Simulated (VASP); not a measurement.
**Phonon calculation, with input and output: GaN (part 1 of 2)**

- system: GaN (F-43m, 2 atoms in the cell)
- method: Kohn-Sham DFT of a periodic cell, PBE, VASP PAW PBE potentials, recommended, no spin polarisation (VASP 6.6.1)

The structure derives from a Materials Project entry. It belongs to a series of runs on one base structure; here: zone-centre phonons at -1 GPa.

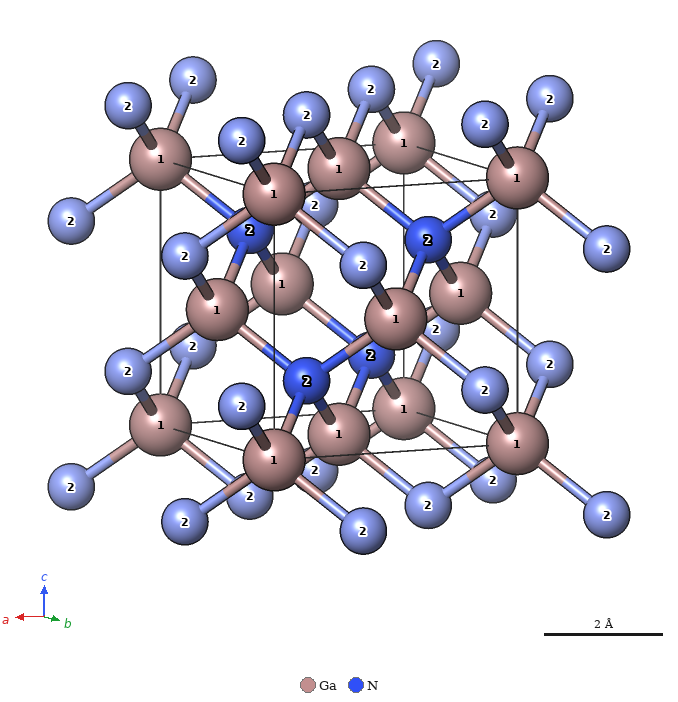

The structure as given in the input (ball-and-stick view of the cell 4 times as large as that of the calculation, set on its symmetry axes, seen at an oblique angle; neighbours outside the cell are drawn fainter; atoms are numbered from 1 in the order of the input). Near neighbours in the crystal (not all of them lie inside the picture): Ga has 4 N at 1.97 Å; N has 4 Ga at 1.97 Å.

## INCAR
```
SYSTEM = GaN
PREC = Accurate
ENCUT = 520
EDIFF = 1E-8
ISMEAR = 0
SIGMA = 0.01
LREAL = .False.
LASPH = .True.
NELM = 100
ALGO = Fast
ISIF = 2
LWAVE = .False.
LCHARG = .False.
GGA = PE
NBANDS = 16
IBRION = 8
NSW = 1
LEPSILON = .True.
```

## KPOINTS
```
regular mesh
0
Gamma
  10 10 10
  0 0 0
```

## POSCAR
```
GaN
1.0
    0.0000000000      2.2787269338      2.2787269338
    2.2787269338      0.0000000000      2.2787269338
    2.2787269338      2.2787269338      0.0000000000
Ga N
1 1
Direct
    0.0000000000      0.0000000000      0.0000000000
    0.7500000000      0.7500000000      0.7500000000
```

Machine: 1 thread of Intel Xeon (Granite Rapids), 192 GiB of memory available, shared host.

Launch command:
```bash
cat potpaw_PBE.64/Ga_d/POTCAR potpaw_PBE.64/N/POTCAR > POTCAR
mpirun -np 1 vasp_std > vasp.out
```

## OSZICAR
```
N       E                     dE             d eps       ncg     rms          rms(c)
DAV:   1     0.844753899157E+02    0.84475E+02   -0.92855E+03  1672   0.198E+03
DAV:   2    -0.780328040981E+01   -0.92279E+02   -0.85841E+02  1720   0.331E+02
DAV:   3    -0.140304152153E+02   -0.62271E+01   -0.61997E+01  1752   0.721E+01
DAV:   4    -0.141011615678E+02   -0.70746E-01   -0.70734E-01  1904   0.837E+00
DAV:   5    -0.141020438382E+02   -0.88227E-03   -0.88227E-03  1792   0.822E-01    0.760E+00
RMM:   6    -0.121613833572E+02    0.19407E+01   -0.24785E+00  1645   0.107E+01    0.238E+00
RMM:   7    -0.121581689142E+02    0.32144E-02   -0.18836E-01  1654   0.458E+00    0.165E+00
RMM:   8    -0.121542414777E+02    0.39274E-02   -0.45542E-02  1641   0.215E+00    0.271E-01
RMM:   9    -0.121530370746E+02    0.12044E-02   -0.10151E-02  1870   0.824E-01    0.118E-01
RMM:  10    -0.121532953707E+02   -0.25830E-03   -0.10833E-03  1758   0.290E-01    0.574E-02
RMM:  11    -0.121532694233E+02    0.25947E-04   -0.18360E-04  1802   0.116E-01    0.804E-03
RMM:  12    -0.121532719075E+02   -0.24842E-05   -0.24980E-05  1907   0.452E-02    0.657E-03
RMM:  13    -0.121532722606E+02   -0.35309E-06   -0.33294E-06  1737   0.176E-02    0.272E-03
RMM:  14    -0.121532720761E+02    0.18456E-06   -0.91410E-07  1785   0.911E-03    0.780E-04
RMM:  15    -0.121532720852E+02   -0.91550E-08   -0.15245E-07  1759   0.372E-03    0.432E-04
RMM:  16    -0.121532720929E+02   -0.76752E-08   -0.26974E-08  1241   0.178E-03
   1 F= -.12153272E+02 E0= -.12153272E+02  d E =-.111416E-55
 Linear response reoptimize wavefunctions
DAV:   1    -0.121532720969E+02   -0.40495E-08   -0.89977E-09  1504   0.927E-04
DAV:   2    -0.121532720969E+02   -0.90949E-12   -0.79623E-11  1528   0.798E-05
 Linear response G [H, r] |phi>, progress :
  Direction:   1
       N       E                     dE             d eps       ncg     rms
RMM:   1    -0.443721579744E+02   -0.44372E+02    0.15620E+01  1813   0.245E+02
RMM:   2    -0.491213935103E+02   -0.47492E+01   -0.78803E+01  3018   0.524E+01
RMM:   3    -0.491572167999E+02   -0.35823E-01   -0.31101E+00  3131   0.141E+01
RMM:   4    -0.491743911388E+02   -0.17174E-01   -0.70670E-02  3357   0.293E+00
RMM:   5    -0.491826032161E+02   -0.82121E-02   -0.64126E-03  3420   0.600E-01
RMM:   6    -0.491827757421E+02   -0.17253E-03   -0.16692E-03  3406   0.179E-01
RMM:   7    -0.491826663184E+02    0.10942E-03    0.70974E-05  3427   0.623E-02
RMM:   8    -0.491827171922E+02   -0.50874E-04   -0.33354E-04  3387   0.278E-02
RMM:   9    -0.491826980469E+02    0.19145E-04   -0.12924E-04  3336   0.195E-02
RMM:  10    -0.491827035881E+02   -0.55412E-05   -0.18304E-04  3318   0.172E-02
RMM:  11    -0.491826971310E+02    0.64571E-05   -0.11828E-04  3319   0.167E-02
RMM:  12    -0.491826916393E+02    0.54917E-05   -0.63299E-05  3318   0.166E-02
RMM:  13    -0.491826934664E+02   -0.18271E-05   -0.75613E-05  3373   0.166E-02
 Linear response G [H, r] |phi>, progress :
  Direction:   2
       N       E                     dE             d eps       ncg     rms
RMM:   1    -0.444784520708E+02   -0.44478E+02   -0.11065E+01  1797   0.243E+02
RMM:   2    -0.490573537706E+02   -0.45789E+01   -0.66034E+01  2997   0.520E+01
RMM:   3    -0.498802878465E+02   -0.82293E+00   -0.30955E+00  3146   0.144E+01
RMM:   4    -0.499066127617E+02   -0.26325E-01   -0.18411E-01  3342   0.300E+00
RMM:   5    -0.499047836539E+02    0.18291E-02   -0.56742E-03  3398   0.616E-01
RMM:   6    -0.499050948342E+02   -0.31118E-03   -0.18198E-03  3401   0.188E-01
RMM:   7    -0.499049894450E+02    0.10539E-03    0.10357E-04  3401   0.652E-02
RMM:   8    -0.499050426401E+02   -0.53195E-04   -0.29827E-04  3386   0.286E-02
RMM:   9    -0.499050213906E+02    0.21250E-04   -0.71655E-05  3344   0.196E-02
RMM:  10    -0.499050317714E+02   -0.10381E-04   -0.17365E-04  3328   0.171E-02
RMM:  11    -0.499050263865E+02    0.53849E-05   -0.11950E-04  3310   0.166E-02
RMM:  12    -0.499050262223E+02    0.16427E-06   -0.11775E-04  3350   0.164E-02
RMM:  13    -0.499050277690E+02   -0.15467E-05   -0.13331E-04  3400   0.165E-02
 Linear response G [H, r] |phi>, progress :
  Direction:   3
       N       E                     dE             d eps       ncg     rms
RMM:   1    -0.385686595433E+02   -0.38569E+02    0.13334E+02  1768   0.241E+02
RMM:   2    -0.411063475530E+02   -0.25377E+01   -0.64889E+01  2936   0.477E+01
RMM:   3    -0.409521001751E+02    0.15425E+00   -0.32217E+00  3131   0.128E+01
RMM:   4    -0.409392978266E+02    0.12802E-01   -0.20659E-01  3350   0.284E+00
RMM:   5    -0.409361594977E+02    0.31383E-02   -0.15006E-02  3414   0.636E-01
RMM:   6    -0.409358302263E+02    0.32927E-03   -0.11868E-03  3391   0.175E-01
RMM:   7    -0.409358159709E+02    0.14255E-04   -0.17868E-04  3391   0.587E-02
RMM:   8    -0.409358125190E+02    0.34519E-05   -0.25396E-05  3349   0.253E-02
RMM:   9    -0.409358124207E+02    0.98343E-07   -0.15934E-05  3308   0.178E-02
RMM:  10    -0.409358125678E+02   -0.14710E-06   -0.16276E-05  3297   0.161E-02
RMM:  11    -0.409358132096E+02   -0.64176E-06   -0.22438E-05  3297   0.156E-02
RMM:  12    -0.409358130353E+02    0.17423E-06   -0.20900E-05  3324   0.155E-02
RMM:  13    -0.409358133738E+02   -0.33846E-06   -0.24884E-05  3352   0.156E-02
 Linear response to external field (no local field effect), progress :
  Direction:   1
       N       E                     dE             d eps       ncg     rms          rms(c)
RMM:   1    -0.625491739227E-01   -0.62549E-01    0.20147E+00  1635   0.746E+00
RMM:   2    -0.409787086425E+00   -0.34724E+00   -0.30781E-02  3130   0.142E+00
RMM:   3    -0.411259406874E+00   -0.14723E-02   -0.54976E-03  3210   0.357E-01
RMM:   4    -0.411279681593E+00   -0.20275E-04   -0.10077E-04  3258   0.803E-02
RMM:   5    -0.411281159126E+00   -0.14775E-05   -0.68470E-06  3263   0.207E-02
RMM:   6    -0.411281242220E+00   -0.83095E-07   -0.24156E-07  3313   0.614E-03
RMM:   7    -0.411281270710E+00   -0.28489E-07    0.29803E-08  3332   0.206E-03
RMM:   8    -0.411281283909E+00   -0.13200E-07   -0.37595E-08  3299   0.860E-04
RMM:   9    -0.411281281130E+00    0.27792E-08   -0.22391E-09  3251   0.496E-04
 Linear response to external field (no local field effect), progress :
  Direction:   2
       N       E                     dE             d eps       ncg     rms          rms(c)
RMM:   1    -0.664971185638E-01   -0.66497E-01    0.19339E+00  1638   0.718E+00
RMM:   2    -0.421317579058E+00   -0.35482E+00   -0.30148E-02  3125   0.141E+00
RMM:   3    -0.422802060927E+00   -0.14845E-02   -0.51648E-03  3178   0.344E-01
RMM:   4    -0.422820366345E+00   -0.18305E-04   -0.11181E-04  3270   0.793E-02
RMM:   5    -0.422821679048E+00   -0.13127E-05   -0.57833E-06  3244   0.194E-02
RMM:   6    -0.422821759254E+00   -0.80206E-07   -0.26621E-07  3292   0.590E-03
RMM:   7    -0.422821784938E+00   -0.25683E-07   -0.67498E-09  3312   0.204E-03
RMM:   8    -0.422821795556E+00   -0.10618E-07   -0.50251E-08  3301   0.856E-04
RMM:   9    -0.422821793325E+00    0.22308E-08   -0.20209E-08  3244   0.497E-04
 Linear response to external field (no local field effect), progress :
  Direction:   3
       N       E                     dE             d eps       ncg     rms          rms(c)
RMM:   1    -0.709225422643E-01   -0.70923E-01    0.80041E-01  1636   0.578E+00
RMM:   2    -0.231067570946E+00   -0.16015E+00   -0.25204E-02  3132   0.124E+00
RMM:   3    -0.231974634436E+00   -0.90706E-03   -0.32138E-03  3158   0.319E-01
RMM:   4    -0.232029832472E+00   -0.55198E-04   -0.11561E-04  3263   0.791E-02
RMM:   5    -0.232033444687E+00   -0.36122E-05   -0.73513E-06  3256   0.196E-02
RMM:   6    -0.232033528900E+00   -0.84214E-07   -0.49274E-07  3252   0.572E-03
RMM:   7    -0.232033543591E+00   -0.14690E-07   -0.27683E-08  3257   0.190E-03
RMM:   8    -0.232033548518E+00   -0.49266E-08   -0.18004E-08  3226   0.764E-04
 Linear response to external field, progress :
  Direction:   1
       N       E                     dE             d eps       ncg     rms          rms(c)
RMM:   1    -0.663965945001E-01   -0.66397E-01    0.15856E+00  5925   0.680E+00
RMM:   2    -0.354048694149E+00   -0.28765E+00   -0.28652E-02 11404   0.136E+00    0.920E-01
RMM:   3    -0.353530293361E+00    0.51840E-03   -0.46061E-03 11363   0.507E-01    0.543E-01
RMM:   4    -0.373508110667E+00   -0.19978E-01   -0.39456E-03 11190   0.528E-01    0.425E-02
RMM:   5    -0.373756896972E+00   -0.24879E-03   -0.13733E-04 11577   0.107E-01    0.317E-02
RMM:   6    -0.374666516806E+00   -0.90962E-03   -0.29886E-05 10743   0.444E-02    0.486E-03
RMM:   7    -0.374762620905E+00   -0.96104E-04   -0.12018E-06 12132   0.106E-02    0.206E-03
RMM:   8    -0.374756978342E+00    0.56426E-05   -0.15426E-06 11484   0.376E-03    0.438E-04
RMM:   9    -0.374774624023E+00   -0.17646E-04    0.52618E-07 12192   0.106E-03    0.126E-04
RMM:  10    -0.374775482136E+00   -0.85811E-06   -0.42073E-07 12015   0.540E-04    0.636E-05
RMM:  11    -0.374774001527E+00    0.14806E-05    0.88390E-08 11739   0.349E-04    0.143E-05
RMM:  12    -0.374774145264E+00   -0.14374E-06    0.21293E-07 11493   0.317E-04    0.246E-06
 Linear response to external field, progress :
  Direction:   2
       N       E                     dE             d eps       ncg     rms          rms(c)
RMM:   1    -0.661842755629E-01   -0.66184E-01    0.15877E+00  5924   0.680E+00
RMM:   2    -0.354056698509E+00   -0.28787E+00   -0.28601E-02 11401   0.136E+00    0.921E-01
RMM:   3    -0.353530500191E+00    0.52620E-03   -0.45927E-03 11360   0.507E-01    0.543E-01
RMM:   4    -0.373505883227E+00   -0.19975E-01   -0.39295E-03 11191   0.528E-01    0.425E-02
RMM:   5    -0.373756687396E+00   -0.25080E-03   -0.13621E-04 11585   0.107E-01    0.317E-02
RMM:   6    -0.374666170369E+00   -0.90948E-03   -0.28620E-05 10740   0.443E-02    0.486E-03
RMM:   7    -0.374762586857E+00   -0.96416E-04   -0.12690E-06 12134   0.106E-02    0.206E-03
RMM:   8    -0.374756957842E+00    0.56290E-05   -0.13895E-06 11477   0.376E-03    0.443E-04
RMM:   9    -0.374774639207E+00   -0.17681E-04    0.47466E-07 12198   0.106E-03    0.124E-04
RMM:  10    -0.374775456756E+00   -0.81755E-06   -0.52738E-07 12021   0.539E-04    0.630E-05
RMM:  11    -0.374774006205E+00    0.14506E-05   -0.38371E-08 11744   0.350E-04    0.144E-05
RMM:  12    -0.374774135734E+00   -0.12953E-06    0.12183E-08 11504   0.319E-04    0.233E-06
 Linear response to external field, progress :
  Direction:   3
       N       E                     dE             d eps       ncg     rms          rms(c)
RMM:   1    -0.677512799495E-01   -0.67751E-01    0.15720E+00  5923   0.680E+00
RMM:   2    -0.354045838965E+00   -0.28629E+00   -0.28662E-02 11398   0.136E+00    0.920E-01
RMM:   3    -0.353530556385E+00    0.51528E-03   -0.46086E-03 11364   0.507E-01    0.543E-01
RMM:   4    -0.373508818305E+00   -0.19978E-01   -0.39437E-03 11190   0.528E-01    0.425E-02
RMM:   5    -0.373757313717E+00   -0.24850E-03   -0.13584E-04 11584   0.107E-01    0.317E-02
RMM:   6    -0.374666605043E+00   -0.90929E-03   -0.28640E-05 10737   0.443E-02    0.485E-03
RMM:   7    -0.374763120713E+00   -0.96516E-04   -0.13238E-06 12132   0.106E-02    0.206E-03
RMM:   8    -0.374757454868E+00    0.56658E-05   -0.14455E-06 11478   0.376E-03    0.444E-04
RMM:   9    -0.374775199741E+00   -0.17745E-04    0.47763E-07 12192   0.106E-03    0.123E-04
RMM:  10    -0.374775908544E+00   -0.70880E-06   -0.49439E-07 12012   0.537E-04    0.622E-05
RMM:  11    -0.374774470842E+00    0.14377E-05   -0.15422E-08 11745   0.350E-04    0.140E-05
RMM:  12    -0.374774634503E+00   -0.16366E-06    0.60020E-08 11484   0.318E-04    0.209E-06
 Linear response DOF=           2
 Linear response progress:
  Degree of freedom:   1/  2
       N       E                     dE             d eps       ncg     rms          rms(c)
RMM:   1    -0.160764711676E+00   -0.16076E+00    0.20760E-01  6887   0.809E+00
RMM:   2    -0.159216933433E+00    0.15478E-02   -0.28835E-02 10698   0.148E+00    0.524E-02
RMM:   3    -0.159286504502E+00   -0.69571E-04   -0.23759E-03 11067   0.367E-01    0.324E-02
RMM:   4    -0.158874877504E+00    0.41163E-03   -0.16172E-04 11488   0.107E-01    0.344E-03
RMM:   5    -0.158887125893E+00   -0.12248E-04   -0.47279E-05 12037   0.306E-02    0.211E-03
RMM:   6    -0.158891173060E+00   -0.40472E-05   -0.18937E-05 11685   0.101E-02    0.361E-04
RMM:   7    -0.158890720963E+00    0.45210E-06   -0.71001E-06 12053   0.366E-03    0.272E-04
RMM:   8    -0.158891644227E+00   -0.92326E-06   -0.37804E-06 11448   0.185E-03    0.308E-05
RMM:   9    -0.158891612254E+00    0.31973E-07   -0.19846E-06 11762   0.126E-03    0.144E-05
RMM:  10    -0.158891529425E+00    0.82829E-07   -0.11362E-06 11656   0.109E-03    0.383E-06
RMM:  11    -0.158891492955E+00    0.36470E-07   -0.72208E-07 12077   0.105E-03    0.364E-06
RMM:  12    -0.158891496453E+00   -0.34983E-08   -0.79074E-07 12317   0.106E-03    0.285E-06
RMM:  13    -0.158891452207E+00    0.44246E-07   -0.36393E-07 12789   0.107E-03    0.130E-06
RMM:  14    -0.158891454396E+00   -0.21893E-08   -0.37655E-07 13038   0.107E-03    0.297E-07
RMM:  15    -0.158891447985E+00    0.64117E-08   -0.29697E-07 13425   0.107E-03    0.349E-07
RMM:  16    -0.158891446961E+00    0.10235E-08   -0.27555E-07 13589   0.108E-03    0.826E-08
 Linear response progress:
  Degree of freedom:   2/  2
       N       E                     dE             d eps       ncg     rms          rms(c)
RMM:   1    -0.236232512740E+00   -0.23623E+00    0.12979E-01 12745   0.357E+00
RMM:   2    -0.230108834960E+00    0.61237E-02   -0.73138E-03  9824   0.907E-01    0.134E-01
RMM:   3    -0.231351542294E+00   -0.12427E-02   -0.13012E-03 10719   0.290E-01    0.675E-02
RMM:   4    -0.232702790203E+00   -0.13512E-02   -0.30866E-04 10658   0.119E-01    0.190E-02
RMM:   5    -0.232837085203E+00   -0.13430E-03   -0.15572E-05 11133   0.352E-02    0.379E-03
RMM:   6    -0.232761470392E+00    0.75615E-04   -0.13854E-06 10791   0.886E-03    0.173E-03
RMM:   7    -0.232737401226E+00    0.24069E-04   -0.34833E-07 11182   0.297E-03    0.969E-05
RMM:   8    -0.232739137180E+00   -0.17360E-05   -0.28310E-07 11184   0.140E-03    0.428E-05
RMM:   9    -0.232738979819E+00    0.15736E-06   -0.30014E-07 11334   0.110E-03    0.500E-06
RMM:  10    -0.232738979494E+00    0.32545E-09   -0.32686E-07 11376   0.105E-03    0.230E-06
RMM:  11    -0.232738998410E+00   -0.18916E-07   -0.32448E-07 11553   0.103E-03    0.927E-07
RMM:  12    -0.232739009784E+00   -0.11374E-07   -0.35124E-07 11771   0.103E-03    0.446E-07
RMM:  13    -0.232739008193E+00    0.15917E-08   -0.35518E-07 11961   0.102E-03    0.529E-07
RMM:  14    -0.232739006614E+00    0.15791E-08   -0.33846E-07 12179   0.102E-03    0.197E-07
RMM:  15    -0.232739004857E+00    0.17568E-08   -0.33480E-07 12293   0.102E-03    0.142E-07
RMM:  16    -0.232739005559E+00   -0.70204E-09   -0.28164E-07 12493   0.102E-03    0.174E-07
RMM:  17    -0.232739006530E+00   -0.97144E-09   -0.47757E-07 12628   0.102E-03    0.238E-07
RMM:  18    -0.232739006094E+00    0.43584E-09   -0.17925E-07 12744   0.103E-03    0.252E-07
RMM:  19    -0.232739006905E+00   -0.81076E-09   -0.79290E-07 12826   0.103E-03    0.327E-07
RMM:  20    -0.232739006468E+00    0.43695E-09    0.18399E-09 12933   0.104E-03    0.297E-07
 Linear response finished
```

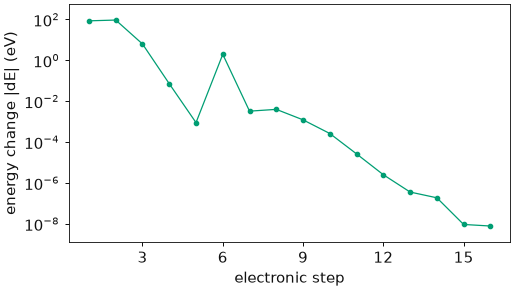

Convergence of the self-consistent field: energy change |dE| against the electronic step. It takes 16 electronic steps. The density is held fixed in the first few steps, and dE rises again when its update begins.

## Parts of OUTCAR
```
SYSTEM = GaN
   PREC = Accurate
   ENCUT = 520
   EDIFF = 1E-8
   ISMEAR = 0
   LREAL = .False.
   LASPH = .True.
   NELM = 100
   ISIF = 2
   GGA = PE
   IBRION = 8
   NSW = 1
   LEPSILON = .True.

 ion  position               nearest neighbor table
   1  0.000  0.000  0.000-   2 1.97   2 1.97   2 1.97   2 1.97
   2  0.750  0.750  0.750-   1 1.97   1 1.97   1 1.97   1 1.97

  LATTYP: Found a face centered cubic cell.
 ALAT       =     4.5574538676

  Lattice vectors:

 A1 = (   0.0000000000,   2.2787269338,   2.2787269338)
 A2 = (   2.2787269338,   0.0000000000,   2.2787269338)
 A3 = (   2.2787269338,   2.2787269338,   0.0000000000)

Analysis of symmetry for initial positions (statically):
=====================================================================
 Subroutine PRICEL returns:
 Original cell was already a primitive cell.

 Routine SETGRP: Setting up the symmetry group for a
 face centered cubic supercell.

 Subroutine GETGRP returns: Found 24 space group operations
 (whereof 24 operations were pure point group operations)
 out of a pool of 48 trial point group operations.

The static configuration has the point symmetry T_d .

Analysis of symmetry for dynamics (positions and initial velocities):
=====================================================================
 Subroutine PRICEL returns:
 Original cell was already a primitive cell.

 Routine SETGRP: Setting up the symmetry group for a
 face centered cubic supercell.

 Subroutine GETGRP returns: Found 24 space group operations
 (whereof 24 operations were pure point group operations)
 out of a pool of 48 trial point group operations.

The dynamic configuration has the point symmetry T_d .

 Subroutine INISYM returns: Found 24 space group operations
 (whereof 24 operations are pure point group operations),
 and found     1 'primitive' translations

----------------------------------------------------------------------------------------

                                     Primitive cell

  volume of cell :      23.6650

  direct lattice vectors                    reciprocal lattice vectors
     0.000000000  2.278726934  2.278726934    -0.219420762  0.219420762  0.219420762
     2.278726934  0.000000000  2.278726934     0.219420762 -0.219420762  0.219420762
     2.278726934  2.278726934  0.000000000     0.219420762  0.219420762 -0.219420762

  length of vectors
     3.222606535  3.222606535  3.222606535     0.380047908  0.380047908  0.380047908

  position of ions in fractional coordinates (direct lattice)
     0.000000000  0.000000000  0.000000000
     0.750000000  0.750000000  0.750000000

  ion indices of the primitive-cell ions
   primitive index   ion index
                 1           1
                 2           2

----------------------------------------------------------------------------------------

 KPOINTS: regular mesh

Automatic generation of k-mesh.
 Grid dimensions read from file:
 generate k-points for:   10   10   10

 Generating k-lattice:

  Cartesian coordinates                     Fractional coordinates (reciprocal lattice)
    -0.021942076  0.021942076  0.021942076     0.100000000  0.000000000  0.000000000
     0.021942076 -0.021942076  0.021942076     0.000000000  0.100000000  0.000000000
     0.021942076  0.021942076 -0.021942076     0.000000000  0.000000000  0.100000000

  Length of vectors
     0.038004791  0.038004791  0.038004791

  Shift w.r.t. Gamma in fractional coordinates (k-lattice)
     0.000000000  0.000000000  0.000000000
```

Time and hardware: the PBE phonon run behind this took 3.1 min of wall time on one MPI rank of Intel Xeon 6975P-C (Granite Rapids). The machine was shared with other jobs.
